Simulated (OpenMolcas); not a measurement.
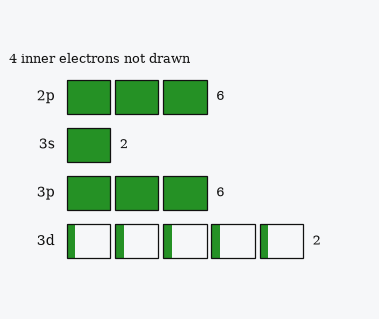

Figure 1. The outer shells of the leading configuration of the lowest level: a box for each of the 2l + 1 orbitals, shaded by the share of the shell that is filled, with the electron count at the right.

## Multiconfigurational calculation for Ti²⁺

Ti²⁺, among 4 point charges of −0.98 e at 1.96 Å, square (D4h), whose field is part of the energies. Computed at this level: state-averaged SS-CASPT2, IPEA shift 0.25, imaginary shift 0.1 hartree, closed shells 3s 3p correlated, active space 2 electrons in the shell 3d, basis ANO-RCC-VDZP, DKH2 scalar Hamiltonian, spin-orbit coupling by RASSI with atomic mean-field integrals (OpenMolcas).

**The input**
```
&GATEWAY
Coord
1

Ti 0.0 0.0 0.0
Basis=ANO-RCC-VDZP
Group=XYZ
NoMove
AngMom=0.0 0.0 0.0
AMFI
XField
2 Angstrom 0
1.960000 0.000000 0.000000 -0.980000
0.000000 1.960000 0.000000 -0.980000
&SEWARD
&RASSCF
FileOrb=start.orb
Symmetry=1
Spin=3
nActEl=2 0 0
Inactive=3 6
Ras2=5 0
CIRoot=10 10 1
SDav=10
CIMx=300
Iter=120 100
PrWF=0.3
OrbListing=Nothing
MaxOrb=0
>>> COPY $Project.JobIph JOB001
&RASSCF
FileOrb=start.orb
Symmetry=1
Spin=1
nActEl=2 0 0
Inactive=3 6
Ras2=5 0
CIRoot=15 15 1
SDav=15
CIMx=300
Iter=120 100
PrWF=0.3
OrbListing=Nothing
MaxOrb=0
>>> COPY $Project.JobIph JOB002
&RASSI
NrOfJobIphs=2 10 15
1 2 3 4 5 6 7 8 9 10
1 2 3 4 5 6 7 8 9 10 11 12 13 14 15
IphNames
JOB001
JOB002
EJob
SpinOrbit
DIPRint=1.0
SOCoupling=1000.0
Subsets=2
Property=9
'ANGMOM' 1 'ANGMOM' 2 'ANGMOM' 3 'MLTPL  1' 1 'MLTPL  1' 2 'MLTPL  1' 3
'AMFI' 1 'AMFI' 2 'AMFI' 3
SOProperty=3
'ANGMOM' 1 'ANGMOM' 2 'ANGMOM' 3
>>> COPY JOB001 $Project.JobIph
&CASPT2
Multistate=10 1 2 3 4 5 6 7 8 9 10
NoMult
Frozen=2 3
IPEA=0.25
Imaginary=0.1
MaxIter=60
WThr=0.0 0.3 0.05
PrWF=0.5
NoMix
>>> COPY JOB002 $Project.JobIph
&CASPT2
Multistate=15 1 2 3 4 5 6 7 8 9 10 11 12 13 14 15
NoMult
Frozen=2 3
IPEA=0.25
Imaginary=0.1
MaxIter=60
WThr=0.0 0.3 0.05
PrWF=0.5
NoMix
```

The file start.orb holds starting orbitals from an earlier step. A driver script formed the levels outside the program, from RASSI's spin-orbit matrix and the CASPT2 energies (for multi-state variants, the effective Hamiltonian), averaged over the components of each term or state. The log and the time are those of the CASPT2 step.

Hardware: 1 thread of Arm Neoverse V2, 24 GiB of memory available, shared host.

Command:
```bash
OMP_NUM_THREADS=1 MOLCAS_MEM=1689 MOLCAS_PROJECT=a pymolcas a.inp > a.log  # once for each step of the input, in one work folder
```

**The program's output (extracts)**
```
--- CASPT2 ---
Orbital specifications:
      -----------------------

      Symmetry species                           1   2
                                                ag  au
      Frozen orbitals                            2   3
      Inactive orbitals                          1   3
      Active orbitals                            5   0
      Secondary orbitals                         7  13
      Deleted orbitals                           0   0
      Number of basis functions                 15  19
Type of calculation                        SS-CASPT2
      Fock operator                              state-specific
      IPEA shift                                 0.25
      Real shift                                 0.00
      Imaginary shift                            0.10
      The input orbitals will be transformed to quasi-canonical
Reference energy:        -854.2146163381
      E2 (Non-variational):      -0.2388763850
      Shift correction:          -0.0001892695
      E2 (Variational):          -0.2390656545
      Total energy:            -854.4536819926
      Residual norm:              0.0000002365
      Reference weight:           0.94955
      Contributions to the CASPT2 correlation energy
      Active & Virtual Only:         -0.0085697886
      One Inactive Excited:          -0.0759547046
      Two Inactive Excited:          -0.1543518919
Reference energy:        -854.2146163381
      E2 (Non-variational):      -0.2388763738
      Shift correction:          -0.0001892691
      E2 (Variational):          -0.2390656430
      Total energy:            -854.4536819811
      Residual norm:              0.0000002365
      Reference weight:           0.94955
      Contributions to the CASPT2 correlation energy
      Active & Virtual Only:         -0.0085697849
      One Inactive Excited:          -0.0759546971
      Two Inactive Excited:          -0.1543518919
::    CASPT2 Root  1     Total energy:   -854.45368199
::    CASPT2 Root  2     Total energy:   -854.45368198
::    CASPT2 Root  3     Total energy:   -854.44141639
::    CASPT2 Root  4     Total energy:   -854.43907612
::    CASPT2 Root  5     Total energy:   -854.41288195
::    CASPT2 Root  6     Total energy:   -854.41107591
::    CASPT2 Root  7     Total energy:   -854.41107591
::    CASPT2 Root  8     Total energy:   -854.37409204
::    CASPT2 Root  9     Total energy:   -854.37409203
::    CASPT2 Root 10     Total energy:   -854.31318405
--- CASPT2 ---
Orbital specifications:
      -----------------------

      Symmetry species                           1   2
                                                ag  au
      Frozen orbitals                            2   3
      Inactive orbitals                          1   3
      Active orbitals                            5   0
      Secondary orbitals                         7  13
      Deleted orbitals                           0   0
      Number of basis functions                 15  19
Type of calculation                        SS-CASPT2
      Fock operator                              state-specific
      IPEA shift                                 0.25
      Real shift                                 0.00
      Imaginary shift                            0.10
      The input orbitals will be transformed to quasi-canonical
Reference energy:        -854.1767425472
      E2 (Non-variational):      -0.2497962033
      Shift correction:          -0.0002489433
      E2 (Variational):          -0.2500451467
      Total energy:            -854.4267876938
      Residual norm:              0.0000004204
      Reference weight:           0.94397
      Contributions to the CASPT2 correlation energy
      Active & Virtual Only:         -0.0165348588
      One Inactive Excited:          -0.0751928629
      Two Inactive Excited:          -0.1580684816
Reference energy:        -854.1689855853
      E2 (Non-variational):      -0.2457412668
      Shift correction:          -0.0002097865
      E2 (Variational):          -0.2459510532
      Total energy:            -854.4149366385
      Residual norm:              0.0000008701
      Reference weight:           0.94624
      Contributions to the CASPT2 correlation energy
      Active & Virtual Only:         -0.0125022332
      One Inactive Excited:          -0.0745041589
      Two Inactive Excited:          -0.1587348746
::    CASPT2 Root  1     Total energy:   -854.42678769
::    CASPT2 Root  2     Total energy:   -854.41493664
::    CASPT2 Root  3     Total energy:   -854.41755445
::    CASPT2 Root  4     Total energy:   -854.41755444
::    CASPT2 Root  5     Total energy:   -854.40313702
::    CASPT2 Root  6     Total energy:   -854.38788725
::    CASPT2 Root  7     Total energy:   -854.38193333
::    CASPT2 Root  8     Total energy:   -854.36875824
::    CASPT2 Root  9     Total energy:   -854.36875824
::    CASPT2 Root 10     Total energy:   -854.36769657
::    CASPT2 Root 11     Total energy:   -854.33037539
::    CASPT2 Root 12     Total energy:   -854.33037540
::    CASPT2 Root 13     Total energy:   -854.30032317
::    CASPT2 Root 14     Total energy:   -854.28599152
::    CASPT2 Root 15     Total energy:   -854.23131945
```

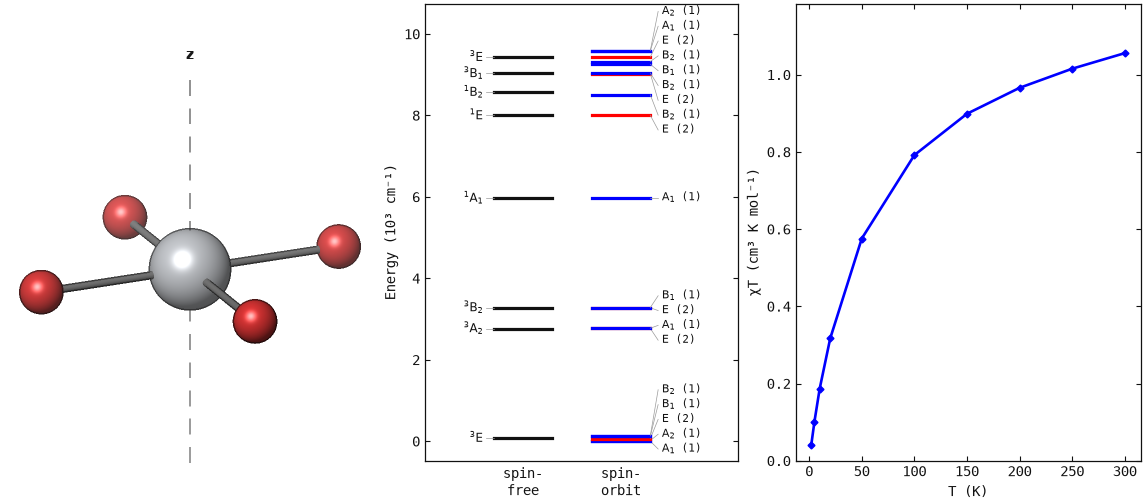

Figure 2. Ti²⁺ (3d²) among 4 point charges of −0.98 e at 1.96 Å, arranged as: square (D4h), with its levels and susceptibility. Labels give the representation in O, Td, D4 or D3 as the site allows (double group for half-integer spin) where it could be assigned and, in brackets, the degeneracy; spin-free states, where drawn, share the zero of the spin-orbit levels. Powder susceptibility by Van Vleck's formula. The ground level is A₁, non-degenerate, 100 % from states of spin multiplicity 3. The next level lies at 15 cm⁻¹ (A₂). The lowest spin-free state is ³E; of the same spin there follow at 2,690 cm⁻¹ (³A₂), 3,210 cm⁻¹ (³B₂) and 8,950 cm⁻¹ (³B₁) above it. χT is 0.0408 cm³ K mol⁻¹ at 2 K and 1.06 at 300 K, an effective moment of 2.91 μB.

**Summary**

```
                                 quantity               value
                                  outcome           converged
      energy of the lowest spin-free term  −854.45368 hartree
    energy of the lowest spin-orbit level  −854.45402 hartree
                CASPT2 correlation energy     −0.2391 hartree
largest spread among components of a term            0.0 cm⁻¹
                  lowest reference weight               0.917
                                wall time               1.4 s
```

**Remarks**

To bear in mind: point charges lack covalency, field too small at true ligand charges.
